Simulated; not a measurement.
# C₅H₁₂S: one molecule under many settings

How do the results and run time of C₅H₁₂S respond when the settings are drawn wide?

The runs use an electronic-structure code, Gaussian basis; the settings change from run to run.

## Step 1: The relaxed structure

An earlier PBE0-D4 in a triple-zeta def2 set relaxation fixed the geometry.

SMILES `CSC(C)(C)C`, 18 atoms, charge 0, spin multiplicity 1.

Atoms are counted from 1 here; the program's logs count them from 0.

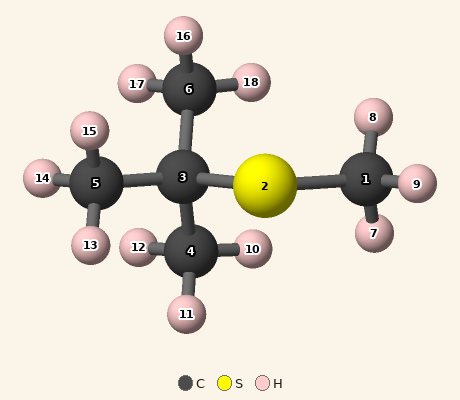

The geometry (carbon dark grey, sulfur yellow, hydrogen pink); atoms are numbered from 1 in the order of the file.

## Step 2: PBE-QIDH/aug-cc-pVTZ

Set apart from the defaults: unrestricted orbitals, atoms shaken by 0.08 Å, finite nuclei.

in.yaml reads:

```yaml
crystal:
  periodic: [false, false, false]
  atoms:
    - {symbol: C, position_ang: [-1.343491, -1.483059, -1.223209]}
    - {symbol: S, position_ang: [-1.377498, 0.245223, -1.034018]}
    - {symbol: C, position_ang: [0.061725, 0.428795, 0.049516]}
    - {symbol: C, position_ang: [1.332484, -0.112389, -0.455883]}
    - {symbol: C, position_ang: [0.271645, 1.854715, 0.126982]}
    - {symbol: C, position_ang: [-0.114971, -0.322441, 1.497592]}
    - {symbol: H, position_ang: [-0.542242, -1.937418, -1.699294]}
    - {symbol: H, position_ang: [-1.643510, -2.101946, -0.119752]}
    - {symbol: H, position_ang: [-2.206297, -1.752502, -1.834827]}
    - {symbol: H, position_ang: [1.350438, -1.256794, -0.684033]}
    - {symbol: H, position_ang: [1.643672, 0.401790, -1.513427]}
    - {symbol: H, position_ang: [2.261588, 0.048498, 0.009915]}
    - {symbol: H, position_ang: [0.357831, 2.452011, -0.592553]}
    - {symbol: H, position_ang: [1.199799, 2.278705, 0.956746]}
    - {symbol: H, position_ang: [-0.589983, 2.398084, 0.647855]}
    - {symbol: H, position_ang: [-0.959056, 0.199066, 1.932634]}
    - {symbol: H, position_ang: [0.608341, -0.013832, 2.141486]}
    - {symbol: H, position_ang: [-0.110807, -1.344337, 1.174282]}
basis:
  gaussian: {orbitals: aug-cc-pVTZ, nuclear_model: gaussian}
magnetization: {spin_polarized: true, initial_magnetization: 0}
hamiltonian: {xc: {name: PBE-QIDH}}
output: {forces: true}
```

On the command line:

```bash
$ dft run in.yaml --threads 2 --pin off --events-out ev --progress --plain --max-ram 32768MiB --backend cuda --devices 0, --max-vram 18GiB
```

Output, cut to the lines that bear on the results:

```text
Functional definition: PBE-QIDH
  name "PBE-QIDH"
  cite "Brémond, Sancho-García, Pérez-Jiménez & Adamo, J. Chem. Phys. 141, 031101 (2014) doi:10.1063/1.4890314"
  cite "Perdew, Burke & Ernzerhof, Phys. Rev. Lett. 77, 3865 (1996) doi:10.1103/PhysRevLett.77.3865"
[...]
3100 factors; integrals over basis functions are off by at most 8.9e-4 eV
[...]
mean field -16191.16624225 eV, -595.0143846359 hartree, gradient 6.2e-6 eV, S^2 0.000000; 0 other end points of the search recorded, 0 dependent functions left out
10 core orbitals not correlated: weight in the atoms' cores, before any rotation towards them, 1.000 or more for the frozen orbitals, at most 0.000 for the correlated occupied ones
reference -16191.16626476 eV, -595.0143854632 hartree; 19, 19 occupied and 527, 527 virtual orbitals, 3100 factors
second order -33.93192121 eV of doubles, -0.00000000 eV of singles
[...]
Total energy: -16202.47690516 eV, -595.4300438314 hartree
Atom 0 at    -1.343491    -1.483059    -1.223209 Å, force    -3.707609    -2.536733     3.496061 eV/Å
Atom 1 at    -1.377498     0.245223    -1.034018 Å, force     0.710629     0.209737     0.277248 eV/Å
Atom 2 at     0.061725     0.428795     0.049516 Å, force     0.998442    -1.379221     2.199239 eV/Å
Atom 3 at     1.332484    -0.112389    -0.455883 Å, force     1.392151    -2.245212    -6.050750 eV/Å
Atom 4 at     0.271645     1.854715     0.126982 Å, force    -0.115359     1.200666    11.046507 eV/Å
Atom 5 at    -0.114971    -0.322441     1.497592 Å, force    -2.193286     2.425805    -3.974384 eV/Å
Atom 6 at    -0.542242    -1.937418    -1.699294 Å, force     1.854298    -0.460829    -0.502288 eV/Å
Atom 7 at    -1.643510    -2.101946    -0.119752 Å, force     1.240157     1.853778    -3.335946 eV/Å
Atom 8 at    -2.206297    -1.752502    -1.834827 Å, force    -0.049307     0.181445     0.005609 eV/Å
Atom 9 at     1.350438    -1.256794    -0.684033 Å, force    -0.322196     1.984003     0.409683 eV/Å
Atom 10 at     1.643672     0.401790    -1.513427 Å, force    -1.173719    -1.308891     2.097086 eV/Å
Atom 11 at     2.261588     0.048498     0.009915 Å, force     0.556013     0.531846     1.831471 eV/Å
Atom 12 at     0.357831     2.452011    -0.592553 Å, force     1.263989     3.804064    -6.988216 eV/Å
Atom 13 at     1.199799     2.278705     0.956746 Å, force    -2.472214    -1.854203    -2.553054 eV/Å
Atom 14 at    -0.589983     2.398084     0.647855 Å, force     0.626029    -1.040790    -0.315926 eV/Å
Atom 15 at    -0.959056     0.199066     1.932634 Å, force    -0.989024    -1.136893    -0.001737 eV/Å
Atom 16 at     0.608341    -0.013832     2.141486 Å, force     2.882920     0.279396     1.353733 eV/Å
Atom 17 at    -0.110807    -1.344337     1.174282 Å, force    -0.501914    -0.507967     1.005666 eV/Å
Dipole moment:     0.175532    -0.164634     0.089130 e Å
```

Run time: 20 s. Hardware: 1 × H100 (card shared with other runs) with 2 threads of AMD EPYC 7R13, shared host; peak host memory 5.7 GiB.

Largest force 11.112 eV/Å, dipole 1.23 D, ⟨S²⟩ 0.000.

## Step 3: BLYP/pcseg-2

This run has coordinates scaled by 1.05.

in.yaml reads:

```yaml
crystal:
  periodic: [false, false, false]
  atoms:
    - {symbol: C, position_ang: [-1.501086, -1.628045, -1.239357]}
    - {symbol: S, position_ang: [-1.366492, 0.242217, -1.044763]}
    - {symbol: C, position_ang: [0.139106, 0.458455, 0.134812]}
    - {symbol: C, position_ang: [1.467774, -0.142298, -0.517987]}
    - {symbol: C, position_ang: [0.278276, 2.044041, 0.299730]}
    - {symbol: C, position_ang: [-0.146686, -0.215905, 1.554773]}
    - {symbol: H, position_ang: [-0.571983, -2.078596, -1.734868]}
    - {symbol: H, position_ang: [-1.705911, -2.152255, -0.241807]}
    - {symbol: H, position_ang: [-2.397887, -1.807419, -1.928862]}
    - {symbol: H, position_ang: [1.395208, -1.277931, -0.659002]}
    - {symbol: H, position_ang: [1.675769, 0.335564, -1.538642]}
    - {symbol: H, position_ang: [2.366564, 0.060719, 0.169325]}
    - {symbol: H, position_ang: [0.473975, 2.549588, -0.711090]}
    - {symbol: H, position_ang: [1.157768, 2.284046, 0.997798]}
    - {symbol: H, position_ang: [-0.672884, 2.498027, 0.752422]}
    - {symbol: H, position_ang: [-1.098285, 0.212604, 2.028195]}
    - {symbol: H, position_ang: [0.734797, -0.018186, 2.265704]}
    - {symbol: H, position_ang: [-0.267190, -1.352865, 1.467801]}
basis:
  gaussian: {orbitals: pcseg-2}
hamiltonian: {xc: {name: BLYP}}
output: {forces: true}
```

The command is unchanged.

Output, cut to the lines that bear on the results:

```text
Functional definition: BLYP
  name "BLYP"
  cite "Becke, Phys. Rev. A 38, 3098 (1988) doi:10.1103/PhysRevA.38.3098"
  cite "Lee, Yang & Parr, Phys. Rev. B 37, 785 (1988) doi:10.1103/PhysRevB.37.785"
[...]
1674 factors; their error is unknown
[...]
mean field -16215.22982383 eV, -595.8987049484 hartree, gradient 8.4e-6 eV, S^2 0.000000; 0 other end points of the search recorded, 0 dependent functions left out
[...]
reference -16215.23028356 eV, -595.8987218431 hartree; 29, 29 occupied and 323, 323 virtual orbitals, 1674 factors
Total energy: -16215.23028356 eV, -595.8987218431 hartree
Atom 0 at    -1.501086    -1.628045    -1.239357 Å, force    -0.167003    -0.713958    -0.160539 eV/Å
Atom 1 at    -1.366492     0.242217    -1.044763 Å, force     0.464575    -0.752601     0.324370 eV/Å
Atom 2 at     0.139106     0.458455     0.134812 Å, force     0.483089     0.147398     0.381006 eV/Å
[...]
Atom 8 at    -2.397887    -1.807419    -1.928862 Å, force     1.099003     0.281242     0.847446 eV/Å
Atom 9 at     1.395208    -1.277931    -0.659002 Å, force     0.065832     1.404617     0.180572 eV/Å
Atom 10 at     1.675769     0.335564    -1.538642 Å, force    -0.274153    -0.579695     1.267588 eV/Å
Atom 11 at     2.366564     0.060719     0.169325 Å, force    -1.091599    -0.229923    -0.818072 eV/Å
Atom 12 at     0.473975     2.549588    -0.711090 Å, force    -0.239561    -0.643576     1.240800 eV/Å
Atom 13 at     1.157768     2.284046     0.997798 Å, force    -1.066274    -0.310770    -0.847401 eV/Å
Atom 14 at    -0.672884     2.498027     0.752422 Å, force     1.167892    -0.580090    -0.555812 eV/Å
Atom 15 at    -1.098285     0.212604     2.028195 Å, force     1.177381    -0.518660    -0.603114 eV/Å
Atom 16 at     0.734797    -0.018186     2.265704 Å, force    -1.054670    -0.223315    -0.867226 eV/Å
Atom 17 at    -0.267190    -1.352865     1.467801 Å, force     0.149036     1.406172     0.082699 eV/Å
Dipole moment:     0.195952    -0.185208     0.142838 e Å
```

It took 5.5 s on 1 × H100 (card shared with other runs) with 2 threads of AMD EPYC 7R13, shared host.

Largest force 1.426 eV/Å, dipole 1.47 D.

## Step 4: revPBE/def2-TZVP

Set apart from the defaults: D4 dispersion.

in.yaml reads:

```yaml
crystal:
  periodic: [false, false, false]
  atoms:
    - {symbol: C, position_ang: [-1.429606, -1.550519, -1.180340]}
    - {symbol: S, position_ang: [-1.301421, 0.230683, -0.995013]}
    - {symbol: C, position_ang: [0.132482, 0.436624, 0.128392]}
    - {symbol: C, position_ang: [1.397880, -0.135522, -0.493321]}
    - {symbol: C, position_ang: [0.265025, 1.946706, 0.285457]}
    - {symbol: C, position_ang: [-0.139701, -0.205624, 1.480736]}
    - {symbol: H, position_ang: [-0.544746, -1.979616, -1.652255]}
    - {symbol: H, position_ang: [-1.624677, -2.049766, -0.230292]}
    - {symbol: H, position_ang: [-2.283701, -1.721351, -1.837012]}
    - {symbol: H, position_ang: [1.328770, -1.217077, -0.627621]}
    - {symbol: H, position_ang: [1.595970, 0.319585, -1.465374]}
    - {symbol: H, position_ang: [2.253870, 0.057827, 0.161262]}
    - {symbol: H, position_ang: [0.451404, 2.428179, -0.677229]}
    - {symbol: H, position_ang: [1.102636, 2.175282, 0.950284]}
    - {symbol: H, position_ang: [-0.640842, 2.379073, 0.716593]}
    - {symbol: H, position_ang: [-1.045986, 0.202480, 1.931615]}
    - {symbol: H, position_ang: [0.699807, -0.017320, 2.157813]}
    - {symbol: H, position_ang: [-0.254467, -1.288443, 1.397906]}
basis:
  gaussian: {orbitals: def2-TZVP}
hamiltonian: {xc: {name: revPBE}, dispersion: d4}
output: {forces: true}
```

On the command line:

```bash
$ dft run in.yaml --threads 2 --pin off --events-out ev --progress --plain --max-ram 32768MiB --backend cpu
```

Output, cut to the lines that bear on the results:

```text
Functional definition: revPBE
  name "revPBE"
  cite "Zhang & Yang, Phys. Rev. Lett. 80, 890 (1998) doi:10.1103/PhysRevLett.80.890"
  cite "Perdew, Burke & Ernzerhof, Phys. Rev. Lett. 77, 3865 (1996) doi:10.1103/PhysRevLett.77.3865"
[...]
1689 factors; their error is unknown
[...]
mean field -16215.12404101 eV, -595.8948175015 hartree, gradient 3.3e-5 eV, S^2 0.000000; 0 other end points of the search recorded, 0 dependent functions left out
[...]
reference -16215.12410171 eV, -595.8948197321 hartree; 29, 29 occupied and 235, 235 virtual orbitals, 1689 factors
Total energy: -16216.54436912 eV, -595.9470135967 hartree
Atom 0 at    -1.429606    -1.550519    -1.180340 Å, force     0.018621    -0.102926     0.009895 eV/Å
Atom 1 at    -1.301421     0.230683    -0.995013 Å, force    -0.298148     0.361484    -0.214748 eV/Å
[...]
Atom 8 at    -2.283701    -1.721351    -1.837012 Å, force    -0.205763    -0.046164    -0.158784 eV/Å
Atom 9 at     1.328770    -1.217077    -0.627621 Å, force    -0.014092    -0.230119    -0.027071 eV/Å
Atom 10 at     1.595970     0.319585    -1.465374 Å, force     0.045538     0.097963    -0.213338 eV/Å
Atom 11 at     2.253870     0.057827     0.161262 Å, force     0.198948     0.042510     0.142627 eV/Å
Atom 12 at     0.451404     2.428179    -0.677229 Å, force     0.042316     0.110668    -0.208217 eV/Å
Atom 13 at     1.102636     2.175282     0.950284 Å, force     0.185773     0.051748     0.147162 eV/Å
Atom 14 at    -0.640842     2.379073     0.716593 Å, force    -0.195997     0.100078     0.095852 eV/Å
Atom 15 at    -1.045986     0.202480     1.931615 Å, force    -0.198177     0.086996     0.100584 eV/Å
Atom 16 at     0.699807    -0.017320     2.157813 Å, force     0.186083     0.040321     0.159034 eV/Å
Atom 17 at    -0.254467    -1.288443     1.397906 Å, force    -0.022848    -0.231698    -0.017414 eV/Å
Dipole moment:     0.195409    -0.193971     0.142053 e Å
```

Run time: 6 s. Hardware: 2 threads of AMD EPYC 7R13, shared host.

Largest force 0.515 eV/Å, dipole 1.49 D.

## Step 5: B2GP-PLYP/aug-cc-pVDZ

Options: density fitting with def2-universal-jkfit, relativity set to none.

Edit in.yaml of step 4 so:

```diff
@@ -22,4 +22,4 @@
 basis:
-  gaussian: {orbitals: def2-TZVP}
-hamiltonian: {xc: {name: revPBE}, dispersion: d4}
+  gaussian: {orbitals: aug-cc-pVDZ, fitting: {mean_field: def2-universal-jkfit}}
+hamiltonian: {xc: {name: B2GP-PLYP}, pseudopotentials: {relativity: none}}
 output: {forces: true}
```

Launched as before.

Output, cut to the lines that bear on the results:

```text
Functional definition: B2GP-PLYP
  name "B2GP-PLYP"
  cite "Karton, Tarnopolsky, Lamère, Schatz & Martin, J. Phys. Chem. A 112, 12868 (2008) doi:10.1021/jp801805p"
  cite "Becke, Phys. Rev. A 38, 3098 (1988) doi:10.1103/PhysRevA.38.3098"
  cite "Lee, Yang & Parr, Phys. Rev. B 37, 785 (1988) doi:10.1103/PhysRevB.37.785"
[...]
719 factors; integrals over basis functions are off by at most 2.4e-1 eV
[...]
mean field -16194.22174101 eV, -595.1266721444 hartree, gradient 1.3e-6 eV, S^2 0.000000; 0 other end points of the search recorded, 0 dependent functions left out
10 core orbitals not correlated: weight in the atoms' cores, before any rotation towards them, 1.000 or more for the frozen orbitals, at most 0.000 for the correlated occupied ones
reference -16194.22192863 eV, -595.1266790394 hartree; 19, 19 occupied and 221, 221 virtual orbitals, 719 factors
[...]
Atom 8 at    -2.283701    -1.721351    -1.837012 Å, force    -0.138336    -0.048187    -0.107618 eV/Å
Atom 9 at     1.328770    -1.217077    -0.627621 Å, force    -0.012287    -0.169762    -0.020375 eV/Å
Atom 10 at     1.595970     0.319585    -1.465374 Å, force     0.033384     0.070269    -0.152991 eV/Å
Atom 11 at     2.253870     0.057827     0.161262 Å, force     0.131767     0.030700     0.099601 eV/Å
Atom 12 at     0.451404     2.428179    -0.677229 Å, force     0.029113     0.076834    -0.147033 eV/Å
Atom 13 at     1.102636     2.175282     0.950284 Å, force     0.136509     0.043341     0.108162 eV/Å
Atom 14 at    -0.640842     2.379073     0.716593 Å, force    -0.138633     0.069415     0.066728 eV/Å
Atom 15 at    -1.045986     0.202480     1.931615 Å, force    -0.141918     0.062105     0.072286 eV/Å
Atom 16 at     0.699807    -0.017320     2.157813 Å, force     0.128250     0.029319     0.103885 eV/Å
Atom 17 at    -0.254467    -1.288443     1.397906 Å, force    -0.018177    -0.171141    -0.014307 eV/Å
Dipole moment:     0.214987    -0.212063     0.156452 e Å
```

It took 24 s on 2 threads of AMD EPYC 7R13, shared host.

Largest force 0.606 eV/Å, dipole 1.63 D.

## Step 6: SPW92/def2-TZVPD

This run has multiplicity 3.

Edit in.yaml of step 5 so:

```diff
@@ -22,4 +22,4 @@
 basis:
-  gaussian: {orbitals: aug-cc-pVDZ, fitting: {mean_field: def2-universal-jkfit}}
-hamiltonian: {xc: {name: B2GP-PLYP}, pseudopotentials: {relativity: none}}
-output: {forces: true}
+  gaussian: {orbitals: def2-TZVPD}
+magnetization: {spin_polarized: true, initial_magnetization: 2}
+hamiltonian: {xc: {name: SPW92}}
```

On the command line:

```bash
$ dft run in.yaml --threads 2 --pin off --events-out ev --progress --plain --max-ram 32768MiB --backend cuda --devices 0, --max-vram 18GiB
```

Output:

```text
Functional definition: SPW92
  name "SPW92"
  cite "Dirac, Proc. Camb. Phil. Soc. 26, 376 (1930) doi:10.1017/S0305004100016108"
  cite "Slater, Phys. Rev. 81, 385 (1951) doi:10.1103/PhysRev.81.385"
  cite "Perdew & Wang, Phys. Rev. B 45, 13244 (1992) doi:10.1103/PhysRevB.45.13244"
  exchange = slater_x
  correlation = pw_c
1775 factors; their error is unknown
mean field evaluation 1: about -16096.4537 eV, gradient 7.9e1 eV
mean field evaluation 2: about -15965.3516 eV, gradient 1.7e2 eV
mean field evaluation 4: about -16122.1281 eV, gradient 2.6e1 eV
mean field evaluation 8: about -16125.5454 eV, gradient 9.2e-1 eV
mean field evaluation 16: about -16125.4792 eV, gradient 7.9e-3 eV
mean field evaluation 32: about -16124.7252 eV, gradient 4.4e0 eV
mean field evaluation 64: about -16125.3210 eV, gradient 2.0e0 eV
mean field -16125.47923690 eV, -592.6004317138 hartree, gradient 4.1e-6 eV, S^2 2.001708; 8 other end points of the search recorded, 0 dependent functions left out
reference -16125.47929993 eV, -592.6004340299 hartree; 30, 28 occupied and 309, 311 virtual orbitals, 1775 factors
Total energy: -16125.47929993 eV, -592.6004340299 hartree
```

Run time: 8 s. Hardware: 1 × H100 (card shared with other runs) with 2 threads of AMD EPYC 7R13, shared host; peak host memory 0.94 GiB.

⟨S²⟩ 2.002.

## Step 7: B97M-V/cc-pVTZ-DK

Set apart from the defaults: a point charge of 2.00 e beside it, relativity set to none, high accuracy.

Edit in.yaml of step 6 so:

```diff
@@ -22,4 +22,5 @@
 basis:
-  gaussian: {orbitals: def2-TZVPD}
-magnetization: {spin_polarized: true, initial_magnetization: 2}
-hamiltonian: {xc: {name: SPW92}}
+  gaussian: {orbitals: cc-pVTZ-DK, point_charges: [{charge: 2.00, position_ang: [6.078, 0.872, 0.292]}]}
+hamiltonian: {xc: {name: B97M-V}, pseudopotentials: {relativity: none}}
+accuracy: high
+output: {forces: true}
```

Same command.

Output, cut to the lines that bear on the results:

```text
Functional definition: B97M-V
  name "B97M-V"
  cite "Mardirossian & Head-Gordon, J. Chem. Phys. 142, 074111 (2015) doi:10.1063/1.4907719"
  cite "Becke, J. Chem. Phys. 107, 8554 (1997) doi:10.1063/1.475007"
  cite "Vydrov & Van Voorhis, J. Chem. Phys. 133, 244103 (2010) doi:10.1063/1.3521275"
  # Of w^i u^j: cxij and so on, Table III.
[...]
  gx(w, u) = cx00 + cx01*u + cx02*u^2 + (cx10 + cx11*u)*w
  gss(w, u) = css00 + css02*u^2 + css10*w + (css32*w^3 + css42*w^4)*u^2
  gos(w, u) = cos00 + cos01*u + cos03*u^3 + cos10*w + cos32*w^3*u^2
[...]
      + integral(e_c_pw_mod_opposite_spin*gos(b97_w_opposite, b97_u_opposite)) + vv10(b, c)
6536 factors; integrals over basis functions are off by at most 2.3e-8 eV
[...]
mean field -16208.89559583 eV, -595.6659263626 hartree, gradient 3.9e-8 eV, S^2 0.000000; 0 other end points of the search recorded, 0 dependent functions left out
[...]
WARN: the results are in doubt because the basis set is contracted for relativity, which is off
[...]
Atom 9 at     1.328770    -1.217077    -0.627621 Å, force     0.060087     0.213312     0.034096 eV/Å
Atom 10 at     1.595970     0.319585    -1.465374 Å, force    -0.069335    -0.067468     0.107304 eV/Å
Atom 11 at     2.253870     0.057827     0.161262 Å, force     0.281657     0.065606     0.274419 eV/Å
Atom 12 at     0.451404     2.428179    -0.677229 Å, force    -0.086933    -0.063142     0.162783 eV/Å
Atom 13 at     1.102636     2.175282     0.950284 Å, force    -0.085690     0.006792     0.023580 eV/Å
Atom 14 at    -0.640842     2.379073     0.716593 Å, force     0.266322    -0.088348    -0.101806 eV/Å
Atom 15 at    -1.045986     0.202480     1.931615 Å, force     0.244396    -0.103717    -0.107714 eV/Å
Atom 16 at     0.699807    -0.017320     2.157813 Å, force    -0.108923    -0.018547    -0.016101 eV/Å
Atom 17 at    -0.254467    -1.288443     1.397906 Å, force    -0.000594     0.223724     0.034009 eV/Å
Dipole moment:    -0.486693    -0.309091     0.036665 e Å
In doubt: the basis set is contracted for relativity, which is off
```

It took 15 s on 1 × H100 (card shared with other runs) with 2 threads of AMD EPYC 7R13, shared host; peak host memory 1.8 GiB.

Largest force 0.541 eV/Å, dipole 2.77 D. The log holds a warning on this run.

## Step 8: SVWN5/cc-pVTZ-DK

Edit in.yaml of step 7 so:

```diff
@@ -22,5 +22,4 @@
 basis:
-  gaussian: {orbitals: cc-pVTZ-DK, point_charges: [{charge: 2.00, position_ang: [6.078, 0.872, 0.292]}]}
-hamiltonian: {xc: {name: B97M-V}, pseudopotentials: {relativity: none}}
-accuracy: high
+  gaussian: {orbitals: cc-pVTZ-DK}
+hamiltonian: {xc: {name: SVWN5}}
 output: {forces: true}
```

Launched as before.

Output, cut to the lines that bear on the results:

```text
Functional definition: SVWN5
  name "SVWN5"
  cite "Dirac, Proc. Camb. Phil. Soc. 26, 376 (1930) doi:10.1017/S0305004100016108"
  cite "Slater, Phys. Rev. 81, 385 (1951) doi:10.1103/PhysRev.81.385"
  cite "Vosko, Wilk & Nusair, Can. J. Phys. 58, 1200 (1980) doi:10.1139/p80-159"
[...]
1815 factors; their error is unknown
[...]
mean field -16162.02643601 eV, -593.9435165082 hartree, gradient 3.3e-5 eV, S^2 0.000000; 0 other end points of the search recorded, 0 dependent functions left out
[...]
reference -16162.02647913 eV, -593.9435180930 hartree; 29, 29 occupied and 323, 323 virtual orbitals, 1815 factors
Total energy: -16162.02647913 eV, -593.9435180930 hartree
Relativity: scalar
Atom 0 at    -1.429606    -1.550519    -1.180340 Å, force     0.086619     0.340827     0.082405 eV/Å
Atom 1 at    -1.301421     0.230683    -0.995013 Å, force     0.025233     0.050288     0.020447 eV/Å
[...]
Atom 8 at    -2.283701    -1.721351    -1.837012 Å, force    -0.216828    -0.033176    -0.166016 eV/Å
Atom 9 at     1.328770    -1.217077    -0.627621 Å, force    -0.061031    -0.324707    -0.037705 eV/Å
Atom 10 at     1.595970     0.319585    -1.465374 Å, force     0.028619     0.143596    -0.264171 eV/Å
Atom 11 at     2.253870     0.057827     0.161262 Å, force     0.215945     0.056301     0.191268 eV/Å
Atom 12 at     0.451404     2.428179    -0.677229 Å, force     0.047340     0.104899    -0.278303 eV/Å
Atom 13 at     1.102636     2.175282     0.950284 Å, force     0.227858     0.029918     0.179672 eV/Å
Atom 14 at    -0.640842     2.379073     0.716593 Å, force    -0.262647     0.091097     0.117193 eV/Å
Atom 15 at    -1.045986     0.202480     1.931615 Å, force    -0.252720     0.130820     0.098546 eV/Å
Atom 16 at     0.699807    -0.017320     2.157813 Å, force     0.236970     0.055263     0.164104 eV/Å
Atom 17 at    -0.254467    -1.288443     1.397906 Å, force    -0.041220    -0.324968    -0.064783 eV/Å
Dipole moment:     0.200301    -0.200545     0.145607 e Å
```

Run time: 2.6 s. Hardware: 1 × H100 (card shared with other runs) with 2 threads of AMD EPYC 7R13, shared host.

Largest force 0.612 eV/Å, dipole 1.53 D.

(Continued in part 2 of 2.)
